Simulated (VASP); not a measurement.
## How strain moves the gap of WS2 (Tungstenite)

Aim: follow the gap and pressure of WS2 (Tungstenite) through compression, expansion and shear. All runs use PBE. Left out of this account: 1 further run (fields: a reference on another mesh). The start is a cell from a database of measured crystal structures.

Calculated with VASP 6.6.1; PBE; plane waves and PAW (W, S).

## (1) Set-up

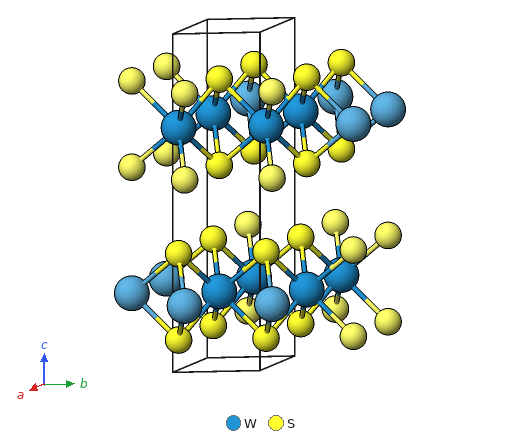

Start, viewed slightly off an axis; tungsten blue, sulfur yellow. 2×2×1 cells are drawn. Some periodic images of atoms are drawn too.

## (2) Bands, cell as listed

Levels along the symmetry lines show where the bands peak and cross; KPOINTS_OPT computes them in the converged potential. PBE, the usual starting point, adds the gradient of the density.

The input, INCAR:

```
SYSTEM = WS2
PREC = Accurate
ENCUT = 400
EDIFF = 1E-06
NELM = 100
ISMEAR = -1
SIGMA = 0.05
LREAL = .FALSE.
ALGO = Normal
GGA = PE
NBANDS = 34
LASPH = .TRUE.
LORBIT = 11
LWAVE = .FALSE.
LCHARG = .FALSE.
KPAR = 4
```

The input, POSCAR:

```
WS2
1.0
    3.1532000000      0.0000000000      0.0000000000
   -1.5766000000      2.7307513032      0.0000000000
    0.0000000000      0.0000000000     12.3230000000
W S
2 4
Direct
    0.3333333333      0.6666666667      0.2500000000
    0.6666666667      0.3333333333      0.7500000000
    0.3333333333      0.6666666667      0.6225000000
    0.6666666667      0.3333333333      0.1225000000
    0.3333333333      0.6666666667      0.8775000000
    0.6666666667      0.3333333333      0.3775000000
```

The input, KPOINTS:

```
Automatic mesh
0
Gamma
9 9 2
0 0 0
```

The input, KPOINTS_OPT:

```
Line mode
16
Line-mode
Reciprocal
  0.00000000   0.00000000   0.00000000 GAMMA
  0.50000000   0.00000000   0.00000000 M

  0.50000000   0.00000000   0.00000000 M
  0.33333333   0.33333333   0.00000000 K

  0.33333333   0.33333333   0.00000000 K
  0.00000000   0.00000000   0.00000000 GAMMA

  0.00000000   0.00000000   0.00000000 GAMMA
  0.00000000   0.00000000   0.50000000 A

  0.00000000   0.00000000   0.50000000 A
  0.50000000   0.00000000   0.50000000 L

  0.50000000   0.00000000   0.50000000 L
  0.33333333   0.33333333   0.50000000 H

  0.33333333   0.33333333   0.50000000 H
  0.00000000   0.00000000   0.50000000 A

  0.50000000   0.00000000   0.50000000 L
  0.50000000   0.00000000   0.00000000 M

  0.33333333   0.33333333   0.00000000 K
  0.33333333   0.33333333   0.50000000 H
```

PAW data sets: W and S (PBE family, release 64).

On the command line:

```bash
$ mpirun -np 4 vasp_std
```

The log of the run:

```text
[banner, memory and clock lines left out]
running    4 mpi-ranks, on    1 nodes
 distrk:  each k-point on    1 cores,    4 groups
 distr:  one band on    1 cores,    1 groups

 POSCAR found type information on POSCAR W S
 POSCAR found :  2 types and       6 ions
 LDA part: xc-table for (Slater+PW92), standard interpolation
 POSCAR, INCAR and KPOINTS ok, starting setup
 FFT: planning ... GRIDC
 FFT: planning ... GRID_SOFT
 FFT: planning ... GRID
 WAVECAR not read
 entering main loop
       N       E                     dE             d eps       ncg     rms          rms(c)
DAV:   1     0.137845790310E+03    0.13785E+03   -0.13424E+04  1632   0.762E+02
DAV:   2    -0.389635352905E+02   -0.17681E+03   -0.16655E+03  2050   0.196E+02
DAV:   3    -0.499864946424E+02   -0.11023E+02   -0.10878E+02  2112   0.481E+01
DAV:   4    -0.501405879162E+02   -0.15409E+00   -0.15390E+00  2136   0.635E+00
DAV:   5    -0.501432674835E+02   -0.26796E-02   -0.26788E-02  2146   0.826E-01    0.403E+01
DAV:   6    -0.477337603312E+02    0.24095E+01   -0.45963E+00  2364   0.116E+01    0.169E+01
DAV:   7    -0.474593032015E+02    0.27446E+00   -0.16782E+00  1978   0.777E+00    0.946E+00
DAV:   8    -0.473312398500E+02    0.12806E+00   -0.30598E-01  2222   0.319E+00    0.146E+00
DAV:   9    -0.473286039675E+02    0.26359E-02   -0.44385E-02  1918   0.103E+00    0.741E-01
DAV:  10    -0.473264456674E+02    0.21583E-02   -0.14472E-02  2158   0.540E-01    0.326E-01
DAV:  11    -0.473261618639E+02    0.28380E-03   -0.12172E-03  2138   0.175E-01    0.146E-01
DAV:  12    -0.473262060267E+02   -0.44163E-04   -0.20105E-04  1914   0.745E-02    0.570E-02
DAV:  13    -0.473262112685E+02   -0.52418E-05   -0.17963E-05  2190   0.238E-02    0.207E-02
DAV:  14    -0.473262111514E+02    0.11705E-06   -0.28810E-06  1810   0.885E-03
   1 F= -.47326211E+02 E0= -.47326211E+02  d E =-.837759E-06
 Start KPOINTS_OPT (optional k-point list driver)
k-point batch [1-24\144]
       N       E                     dE             ncg
DAV:   1     0.480558114080E+04   -0.14110E+05     1632
DAV:   2     0.602282276386E+03   -0.42033E+04     2056
DAV:   3     0.350179718140E+03   -0.25210E+03     2078
DAV:   4     0.346805229331E+03   -0.33745E+01     2048
DAV:   5     0.346746065046E+03   -0.59164E-01     2156
DAV:   6     0.346744658379E+03   -0.14067E-02     2128
DAV:   7     0.346744618297E+03   -0.40082E-04     2150
DAV:   8     0.346744617176E+03   -0.11209E-05     1496
DAV:   9     0.346744617008E+03   -0.16725E-06     1462
[...]
k-point batch [121-144\144]
       N       E                     dE             ncg
DAV:   1     0.432044943986E+04   -0.26812E+05     1632
DAV:   2     0.429768295393E+03   -0.38907E+04     1968
DAV:   3     0.194255339036E+03   -0.23551E+03     2146
DAV:   4     0.191456018584E+03   -0.27993E+01     1984
DAV:   5     0.191410095871E+03   -0.45923E-01     2206
DAV:   6     0.191409155524E+03   -0.94035E-03     2022
DAV:   7     0.191409132222E+03   -0.23301E-04     2206
DAV:   8     0.191409131662E+03   -0.56001E-06     1438
```

Run time: 41 s. Hardware: 4 MPI ranks of Intel Xeon 6975P-C (Granite Rapids), shared host; peak memory 1 GiB.

The logs omit lines about the potential files and the build; timing stands in the text.

Parts of OUTCAR (step 2):

```text
ion  position               nearest neighbor table
   1  0.333  0.667  0.250-   4 2.40   6 2.40   4 2.40   6 2.40   4 2.40   6 2.40
   2  0.667  0.333  0.750-   3 2.40   5 2.40   3 2.40   5 2.40   3 2.40   5 2.40
   3  0.333  0.667  0.623-   2 2.40   2 2.40   2 2.40
   4  0.667  0.333  0.123-   1 2.40   1 2.40   1 2.40
   5  0.333  0.667  0.877-   2 2.40   2 2.40   2 2.40
   6  0.667  0.333  0.377-   1 2.40   1 2.40   1 2.40

  LATTYP: Found a hexagonal cell.
 ALAT       =     3.1532000000
 C/A-ratio  =     3.9080933655

 Subroutine GETGRP returns: Found 24 space group operations
 (whereof 12 operations were pure point group operations)

The static configuration has the point symmetry D_3d.
 The point group associated with its full space group is D_6h.

 Found     24 irreducible k-points:

   k-points           NKPTS =     24   k-points in BZ     NKDIM =     24   number of bands    NBANDS=     34

   dimension x,y,z NGX =    24 NGY =   24 NGZ =   80
   dimension x,y,z NGXF=    48 NGYF=   48 NGZF=  160

   ENCUT  =  400.0 eV  29.40 Ry    5.42 a.u.   5.14  5.14 20.10*2*pi/ulx,y,z

   NELECT =      36.0000    total number of electrons

 k-points in reciprocal lattice and weights: Automatic mesh
   0.00000000  0.00000000  0.00000000       0.006
   0.11111111  0.00000000  0.00000000       0.037
   0.22222222  0.00000000  0.00000000       0.037
   0.33333333  0.00000000  0.00000000       0.037
   0.44444444  0.00000000  0.00000000       0.037
   0.11111111  0.11111111  0.00000000       0.037
   0.22222222  0.11111111  0.00000000       0.074
   0.33333333  0.11111111  0.00000000       0.074
   0.44444444  0.11111111  0.00000000       0.037
[...]
0.33333333  0.22222222  0.50000000       0.074
   0.33333333  0.33333333  0.50000000       0.012

 average (electrostatic) potential at core
       1 -39.8906       2 -39.8906       3 -85.6954       4 -85.6954       5 -85.6954
       6 -85.6954

 E-fermi :   6.8773

 k-point     1 :       0.0000    0.0000    0.0000
  band No.  band energies     occupation
    ...
     14       4.2350      2.00000
     15       4.2350      2.00000
     16       4.9085      2.00000
     17       5.1781      2.00000
     18       6.3873      1.99989
     19       8.7277      0.00000
     20       8.7278      0.00000
     21       8.7407      0.00000
     22       8.7407      0.00000
     23       8.7761      0.00000
    ...

 k-point     2 :       0.1111    0.0000    0.0000
  band No.  band energies     occupation
    ...
     14       3.9244      2.00000
     15       4.2130      2.00000
     16       5.0823      2.00000
     17       5.1923      2.00000
     18       5.9963      2.00000
     19       8.3861      0.00000
     20       8.5820      0.00000
     21       8.5838      0.00000
     22       8.6869      0.00000
     23       8.7094      0.00000
    ...

 k-point     3 :       0.2222    0.0000    0.0000
  band No.  band energies     occupation
    ...
     14       3.6982      2.00000
     15       3.8957      2.00000
     16       4.6785      2.00000
     17       4.9537      2.00000
     18       5.0867      2.00000
     19       7.7693      0.00000
     20       8.2894      0.00000
     21       8.5236      0.00000
     22       8.6732      0.00000
     23       8.7213      0.00000
    ...

  Total        2.4253281      2.4253281      2.4911144     -0.0000000     -0.0000000      0.0000000
  in kB       36.6210640     36.6210640     37.6144001     -0.0000000     -0.0000000      0.0000000
  external PRESSURE =      36.9521760 kB  Pullay stress =       0.0000000 kB

  energy-cutoff  :      400.00
  volume of cell :      106.11
      direct lattice vectors                 reciprocal lattice vectors
     3.153200000  0.000000000  0.000000000     0.317138145  0.183099794  0.000000000
    -1.576600000  2.730751303  0.000000000     0.000000000  0.366199587  0.000000000
     0.000000000  0.000000000 12.323000000     0.000000000  0.000000000  0.081149071

 POSITION                                       TOTAL-FORCE (eV/Angst)
 -----------------------------------------------------------------------------------
     -0.00000      1.82050      3.08075         0.000000     -0.000000     -0.000000
      1.57660      0.91025      9.24225         0.000000     -0.000000     -0.000000
     -0.00000      1.82050      7.67107        -0.000000      0.000000     -0.058205
      1.57660      0.91025      1.50957        -0.000000      0.000000     -0.058205
     -0.00000      1.82050     10.81343         0.000000     -0.000000      0.058205
      1.57660      0.91025      4.65193         0.000000      0.000000      0.058205
 -----------------------------------------------------------------------------------
    total drift:                               -0.000000      0.000000     -0.000000

  FREE ENERGIE OF THE ION-ELECTRON SYSTEM (eV)
  ---------------------------------------------------
  free  energy   TOTEN  =       -47.3262111514 eV

  energy  without entropy=      -47.3262103137  energy(sigma->0) =      -47.32621073

 total charge
# of ion       s       p       d       tot
------------------------------------------
    1        0.570   0.722   4.273   5.565
    2        0.570   0.722   4.273   5.565
    3        1.361   2.363   0.000   3.724
    4        1.361   2.363   0.000   3.724
    5        1.361   2.363   0.000   3.724
    6        1.361   2.363   0.000   3.724
--------------------------------------------------
tot          6.584  10.896   8.546  26.026

[... 3 further parts left out ...]
```

Spin-orbit coupling is off here; with elements this heavy it splits and shifts levels by tenths of an eV or more. At this level the cell is under a pressure of 3.7 GPa, so at these settings it is away from equilibrium. The data set W keeps the semicore shell frozen, which is cheaper and a little less accurate.

This step gave:

* SCF cycles: 14
* electrons: 36
* bands: 34
* irreducible k-points: 24
* symmetry operations: 24
* free energy (TOTEN): -47.33 eV
* Fermi energy: 6.877 eV
* pressure: 3.695 GPa
* metallic: no
* least gap on mesh and path: 0.9959 eV
* least direct gap on mesh and path: 1.832 eV
* valence top at k: 0, 0, 0
* conduction bottom at k: 0.1778, 0.1778, 0
* least direct gap at k: 0.3333, 0.3333, 0

Electronic bands along the path, in eV, zero at the valence-band top; v1 is the highest filled band, c1 the lowest empty one:

```tsv
point	v4	v3	v2	v1	c1	c2	c3	c4
Γ	-2.15	-1.48	-1.21	0.00	2.34	2.34	2.35	2.35
M	-1.93	-1.72	-1.69	-1.51	2.31	2.36	2.60	2.90
K	-2.92	-2.92	-0.72	-0.51	1.32	1.32	2.07	3.29
Γ	-2.15	-1.48	-1.21	0.00	2.34	2.34	2.35	2.35
A	-2.18	-2.18	-0.31	-0.31	2.33	2.33	2.33	2.33
L	-1.82	-1.82	-1.58	-1.58	2.33	2.33	2.78	2.78
H	-3.10	-3.10	-0.62	-0.62	1.32	1.32	2.60	2.60
A	-2.18	-2.18	-0.31	-0.31	2.33	2.33	2.33	2.33
jump to L	-1.82	-1.82	-1.58	-1.58	2.33	2.33	2.78	2.78
M	-1.93	-1.72	-1.69	-1.51	2.31	2.36	2.60	2.90
jump to K	-2.92	-2.92	-0.72	-0.51	1.32	1.32	2.07	3.29
H	-3.10	-3.10	-0.62	-0.62	1.32	1.32	2.60	2.60
```

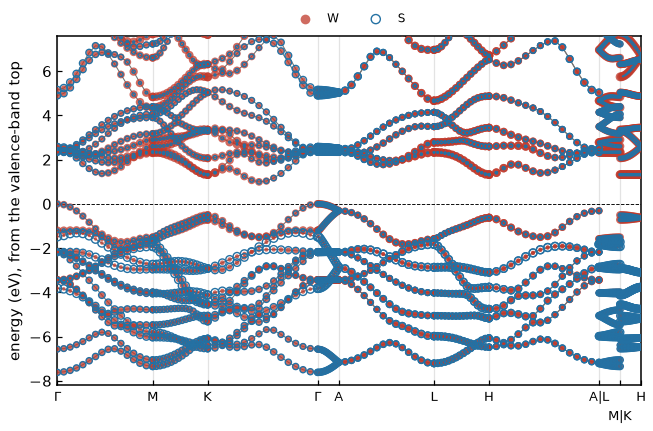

Electronic bands along the path; dots are coloured as in the legend, and their area grows with the weight.

Force by atom:

```tsv
atom	x (eV/Å)	y (eV/Å)	z (eV/Å)	size
W1	0.0000	0.0000	0.0000	0.0000
W2	0.0000	0.0000	0.0000	0.0000
S3	0.0000	0.0000	-0.0582	0.0582
S4	0.0000	0.0000	-0.0582	0.0582
S5	0.0000	0.0000	0.0582	0.0582
S6	0.0000	0.0000	0.0582	0.0582
```

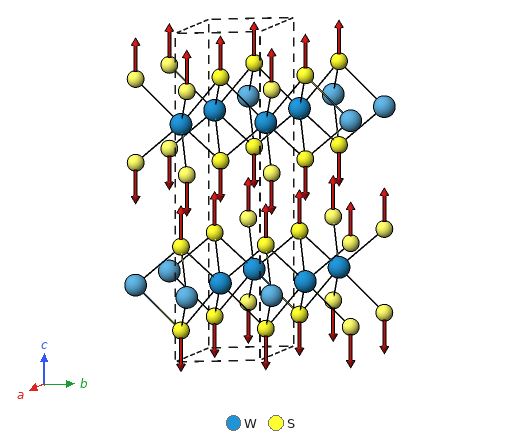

Force as arrows, the longest 0.0582 eV/Å. 2×2×1 cells are drawn. Some periodic images of atoms are drawn too.

The gap is 1.00 eV, indirect, from Γ to a point between the labelled ones.

[end of part 1 of 4]

[Lines on the potential files, build, host, timing and source positions are cut from VASP's logs without a mark.]

[Logs are printed without paths, hosts, clocks, repeated set-up lines and the standing remarks that a program may print on its own settings, such as how far it seeks lower states.]

[Hosts, paths, dates, database ids (printed as entryN), source tags and the programs' standing remarks are cut or masked in the printed files.]

[A measured line is paired with the nearest computed mode of its activity, which favours agreement.]

[In band tables of VASP the shares of atoms and orbitals are scaled to a sum of 1 inside the atoms' spheres.]
